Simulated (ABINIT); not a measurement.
**Run report: Mg, positron calculation (part 1 of 2)**

Mg (4 atoms in the cell), computed with Kohn-Sham DFT of a periodic cell, PBEsol, JTH PAW PBE v2.0, no spin polarisation (ABINIT 10.8.3).

The structure derives from a Materials Project entry.

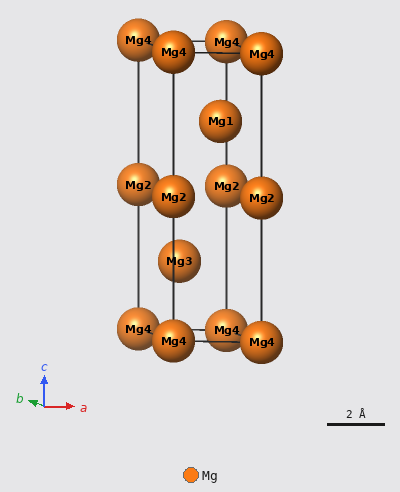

The input geometry (spheres-only view of the cell of the calculation, seen slightly off an axis; atoms are numbered from 1 in the order of the input). An atom can appear more than once, as a periodic image.

The input
```
# Datasets
ndtset 2

# Pseudopotentials
pp_dirpath "./"
pseudos "Mg.GGA_PBE-JTH.xml"

# Structure
acell 3*1.0
rprim
     5.9767234583     0.0000000000     0.0000000000
    -2.9883617197     5.1759943429     0.0000000000
     0.0000000000     0.0000000000    19.6820438889
ntypat 1
znucl 12
natom 4
typat 1 1 1 1
chkprim 0
chksymtnons 0
tolsym 1.0e-6
xred
            2/3            1/3            3/4
            0.0            0.0            1/2
            1/3            2/3            1/4
            0.0            0.0            0.0

# Plane-wave basis
ecut 19.0
pawecutdg 38.0
ecutsm 0.5

# Exchange and correlation
ixc -116133

# SCF cycle
nstep 80

# Output
iomode 3
prteig 0
prtebands 0
prtwf 0

# Dataset 1: electrons
kptopt1 1
ngkpt1 7 7 2
nshiftk1 1
shiftk1 0.0 0.0 0.0
nband1 24
occopt1 7
tsmear1 0.136 eV
tolvrs1 1.0e-10
prtden1 1

# Dataset 2: positron in the electrons' density
positron2 1
ixcpositron2 1
getden2 1
kptopt2 0
nkpt2 1
kpt2 0.0 0.0 0.0
nband2 1
occopt2 2
occ2 1.0
posocc2 1.0
toldfe2 1.0e-7
nline2 10
nnsclo2 2
optforces2 0
optstress2 0
prtden2 0
```

Hardware: 1 thread of AMD EPYC (Zen 3), 200 GiB of memory available, shared host.

Launch command:
```bash
abinit run.abi > log 2>&1
```

Output
```
.Version 10.8.3 of ABINIT
 DATASET    1 : space group P6_3/m m c (#194); Bravais hP (primitive hexag.)
================================================================================
 Values of the parameters that define the memory need for DATASET  1.
     intxc =       0    ionmov =       0      iscf =      17    lmnmax =       8
     lnmax =       4     mgfft =      80  mpssoang =       2    mqgrid =    5462
     natom =       4  nloc_mem =       2    nspden =       1   nspinor =       1
    nsppol =       1      nsym =      24    n1xccc =       1    ntypat =       1
    occopt =       7   xclevel =       2
       mpw =        2434          nfft =       46080          nkpt =          16
 PAW method is used; the additional fine FFT grid is defined by:
   mgfftf=       120    nfftf =    155520
================================================================================
================================================================================

 DATASET    2 : space group P6_3/m m c (#194); Bravais hP (primitive hexag.)
================================================================================
 Values of the parameters that define the memory need for DATASET  2.
     intxc =       0    ionmov =       0      iscf =      17    lmnmax =       8
     lnmax =       4     mgfft =      80  mpssoang =       2    mqgrid =    5462
     natom =       4  nloc_mem =       2    nspden =       1   nspinor =       1
    nsppol =       1      nsym =      24    n1xccc =       1    ntypat =       1
    occopt =       2   xclevel =       2
       mpw =        1193          nfft =       46080          nkpt =           1
 PAW method is used; the additional fine FFT grid is defined by:
   mgfftf=       120    nfftf =    155520
================================================================================
================================================================================

--------------------------------------------------------------------------------
------------- Echo of variables that govern the present computation ------------
--------------------------------------------------------------------------------
 -outvars: echo values of preprocessed input variables --------
            acell      1.0000000000E+00  1.0000000000E+00  1.0000000000E+00 Bohr
              amu      2.43050000E+01
          chkprim           0
      chksymtnons           0
             ecut      1.90000000E+01 Hartree
           ecutsm      5.00000000E-01 Hartree
           getden1          0
           getden2          1
              ixc     -116133
           jdtset        1    2
           kptopt1          1
           kptopt2          0
         kptrlatt        7    0    0      0    7    0      0    0    2
          kptrlen1     3.93640878E+01
          kptrlen2     3.00000000E+01
            natom           4
            nband1         24
            nband2          1
           ndtset           2
            ngfft          24      24      80
          ngfftdg          36      36     120
             nkpt1         16
             nkpt2          1
            nline1          4
            nline2         10
           nnsclo1          0
           nnsclo2          2
            nstep          80
             nsym          24
           ntypat           1
           occopt1          7
           occopt2          2
        optforces1          2
        optforces2          0
        optstress1          1
        optstress2          0
        pawecutdg      3.80000000E+01 Hartree
         positron1          0
         positron2          1
           prtden1          1
           prtden2          0
        prtebands           0
           prteig           0
            prtwf           0
            rprim      5.9767234583E+00  0.0000000000E+00  0.0000000000E+00
                      -2.9883617197E+00  5.1759943429E+00  0.0000000000E+00
                       0.0000000000E+00  0.0000000000E+00  1.9682043889E+01
           shiftk1     0.00000000E+00  0.00000000E+00  0.00000000E+00
           shiftk2     5.00000000E-01  5.00000000E-01  5.00000000E-01
          spgroup         194
           toldfe1     0.00000000E+00 Hartree
           toldfe2     1.00000000E-07 Hartree
           tolsym      1.00000000E-06
           tolvrs1     1.00000000E-10
           tolvrs2     0.00000000E+00
           tsmear1     4.99790782E-03 Hartree
           tsmear2     1.00000000E-02 Hartree
            typat      1  1  1  1
           useylm           1
           xangst      1.5813729256E+00  9.1300608272E-01  7.8114668122E+00
                       0.0000000000E+00  0.0000000000E+00  5.2076445415E+00
                       3.3338167612E-09  1.8260121654E+00  2.6038222707E+00
                       0.0000000000E+00  0.0000000000E+00  0.0000000000E+00
            xcart      2.9883617323E+00  1.7253314476E+00  1.4761532917E+01
                       0.0000000000E+00  0.0000000000E+00  9.8410219445E+00
                       6.3000006327E-09  3.4506628953E+00  4.9205109722E+00
                       0.0000000000E+00  0.0000000000E+00  0.0000000000E+00
             xred      6.6666666667E-01  3.3333333333E-01  7.5000000000E-01
                       0.0000000000E+00  0.0000000000E+00  5.0000000000E-01
                       3.3333333333E-01  6.6666666667E-01  2.5000000000E-01
                       0.0000000000E+00  0.0000000000E+00  0.0000000000E+00
            znucl       12.00000

================================================================================

 chkinp: Checking input parameters for consistency, jdtset=   1.

 chkinp: Checking input parameters for consistency, jdtset=   2.

================================================================================
== DATASET  1 ==================================================================

--- !DatasetInfo
iteration_state: {dtset: 1, }
dimensions: {natom: 4, nkpt: 16, mband: 24, nsppol: 1, nspinor: 1, nspden: 1, mpw: 2434, }
cutoff_energies: {ecut:  19.0, pawecutdg:  38.0, }
electrons: {nelect:   4.00000000E+01, charge:   0.00000000E+00, occopt:   7.00000000E+00, tsmear:   4.99790782E-03, }
meta: {optdriver: 0, ionmov: 0, optcell: 0, iscf: 17, paral_kgb: 0, }
...

 Real(R)+Recip(G) space primitive vectors, cartesian coordinates (Bohr,Bohr^-1):
 R(1)=  5.9767235  0.0000000  0.0000000  G(1)=  0.1673158  0.0965998  0.0000000
 R(2)= -2.9883617  5.1759943  0.0000000  G(2)=  0.0000000  0.1931996  0.0000000
 R(3)=  0.0000000  0.0000000 19.6820439  G(3)=  0.0000000  0.0000000  0.0508077
 Unit cell volume ucvol=  6.0887361E+02 bohr^3
 Angles (23,13,12)=  9.00000000E+01  9.00000000E+01  1.20000000E+02 degrees

 Coarse grid specifications (used for wave-functions):

 getcut: wavevector=  0.0000  0.0000  0.0000  ngfft=  24  24  80
         ecut(hartree)=     19.000   => boxcut(ratio)=   2.04647

 Fine grid specifications (used for densities):

 getcut: wavevector=  0.0000  0.0000  0.0000  ngfft=  36  36 120
         ecut(hartree)=     38.000   => boxcut(ratio)=   2.17061

--- Pseudopotential description ------------------------------------------------
- pspini: atom type   1  psp file is ./Mg.GGA_PBE-JTH.xml
 Pseudopotential format is: paw10
 basis_size (lnmax)=  4 (lmn_size=  8), orbitals=   0   0   1   1
 Spheres core radius: rc_sph= 1.90157919
 Shapefunction is SIN type: shapef(r)=[sin(pi*r/rshp)/(pi*r/rshp)]**2
 Radius for shape functions =  1.70710089
 Compensation charge density is not taken into account in XC energy/potential

   1.85598894E+03                                ecore*ucvol(ha*bohr**3)
--------------------------------------------------------------------------------

================================================================================

--- !BeginCycle
iteration_state: {dtset: 1, }
solver: {iscf: 17, nstep: 80, nline: 4, wfoptalg: 10, }
tolerances: {tolvrs: 1.00E-10, }
...

     iter   Etot(hartree)      deltaE(h)  residm     nres2
 ETOT  1  -250.40728104951    -2.504E+02 9.903E+00 1.895E+00
 ETOT  2  -253.75663057828    -3.349E+00 1.030E-02 3.721E-01
 ETOT  3  -253.75705678553    -4.262E-04 1.677E-03 1.030E-01
 ETOT  4  -253.75756981765    -5.130E-04 2.154E-03 1.529E-02
 ETOT  5  -253.75764330483    -7.349E-05 4.317E-04 2.606E-04
 ETOT  6  -253.75764561976    -2.315E-06 4.627E-04 1.994E-05
 ETOT  7  -253.75764565130    -3.154E-08 6.818E-05 2.382E-06
 ETOT  8  -253.75764565429    -2.992E-09 5.901E-05 1.674E-06
 ETOT  9  -253.75764565401     2.887E-10 6.734E-05 1.421E-08
 ETOT 10  -253.75764565491    -9.013E-10 5.737E-05 4.634E-09
 ETOT 11  -253.75764565485     5.645E-11 5.926E-05 6.718E-10
 ETOT 12  -253.75764565485     3.951E-12 4.688E-05 2.728E-11

 At SCF step   12       nres2   =  2.73E-11 < tolvrs=  1.00E-10 =>converged.

 Cartesian components of stress tensor (hartree/bohr^3)
  sigma(1 1)=  1.43491097E-05  sigma(3 2)=  0.00000000E+00
  sigma(2 2)=  1.43491162E-05  sigma(3 1)=  0.00000000E+00
  sigma(3 3)= -4.55055883E-05  sigma(2 1)= -9.16647112E-12

--- !ResultsGS
iteration_state: {dtset: 1, }
comment   : Summary of ground state results
lattice_vectors:
- [  5.9767235,   0.0000000,   0.0000000, ]
- [ -2.9883617,   5.1759943,   0.0000000, ]
- [  0.0000000,   0.0000000,  19.6820439, ]
lattice_lengths: [   5.97672,    5.97672,   19.68204, ]
lattice_angles: [ 90.000,  90.000, 120.000, ] # degrees, (23, 13, 12)
lattice_volume:   6.0887361E+02
convergence: {deltae:  3.951E-12, res2:  2.728E-11, residm:  4.688E-05, diffor: null, }
etotal    :  -2.53757646E+02
entropy   :   0.00000000E+00
fermie    :   1.60012415E-01
cartesian_stress_tensor: # hartree/bohr^3
- [  1.43491097E-05,  -9.16647112E-12,   0.00000000E+00, ]
- [ -9.16647112E-12,   1.43491162E-05,   0.00000000E+00, ]
- [  0.00000000E+00,   0.00000000E+00,  -4.55055883E-05, ]
pressure_GPa:   1.6483E-01
xred      :
- [  6.6667E-01,   3.3333E-01,   7.5000E-01, Mg]
- [  0.0000E+00,   0.0000E+00,   5.0000E-01, Mg]
- [  3.3333E-01,   6.6667E-01,   2.5000E-01, Mg]
- [  0.0000E+00,   0.0000E+00,   0.0000E+00, Mg]
cartesian_forces: # hartree/bohr
- [  1.98229667E-27,  -6.34665913E-27,   4.00802330E-32, ]
- [  9.01043939E-28,  -1.97682825E-27,  -1.33600777E-32, ]
- [ -3.78438454E-27,   1.03003156E-26,  -1.33600777E-32, ]
- [  9.01043939E-28,  -1.97682825E-27,  -1.33600777E-32, ]
force_length_stats: {min:   2.17249399E-27, max:   1.09735167E-26, mean:   5.49188333E-27, }
...

 Integrated electronic density in atomic spheres:
 ------------------------------------------------
 Atom  Sphere_radius  Integrated_density
    1        1.90158          8.22362834
    2        1.90158          8.22303498
    3        1.90158          8.22362834
    4        1.90158          8.22303498

================================================================================

 ----iterations are completed or convergence reached----

 Mean square residual over all n,k,spin=   12.453E-08; max=  46.875E-06
 reduced coordinates (array xred) for    4 atoms
       0.666666666667      0.333333333333      0.750000000000
       0.000000000000      0.000000000000      0.500000000000
       0.333333333333      0.666666666667      0.250000000000
       0.000000000000      0.000000000000      0.000000000000
 rms dE/dt=  2.5013E-26; max dE/dt=  2.8004E-26; dE/dt below (all hartree)
    1      -0.000000000000      0.000000000000     -0.000000000000
    2       0.000000000000      0.000000000000      0.000000000000
    3       0.000000000000     -0.000000000000      0.000000000000
    4       0.000000000000      0.000000000000      0.000000000000

 cartesian coordinates (angstrom) at end:
    1      1.58137292559495     0.91300608272245     7.81146681219951
    2      0.00000000000000     0.00000000000000     5.20764454146634
    3      0.00000000333382     1.82601216544490     2.60382227073317
    4      0.00000000000000     0.00000000000000     0.00000000000000

 cartesian forces (hartree/bohr) at end:
    1      0.00000000000000    -0.00000000000000     0.00000000000000
    2      0.00000000000000    -0.00000000000000    -0.00000000000000
    3     -0.00000000000000     0.00000000000000    -0.00000000000000
    4      0.00000000000000    -0.00000000000000    -0.00000000000000
 frms,max,avg= 3.8086208E-27 1.0300316E-26   0.000E+00  0.000E+00  0.000E+00 h/b
```

The ABINIT run behind this (4 atoms in its input) took 36 s on one thread of AMD EPYC 7R43 (Zen 3). The machine was shared, so the time is rough.
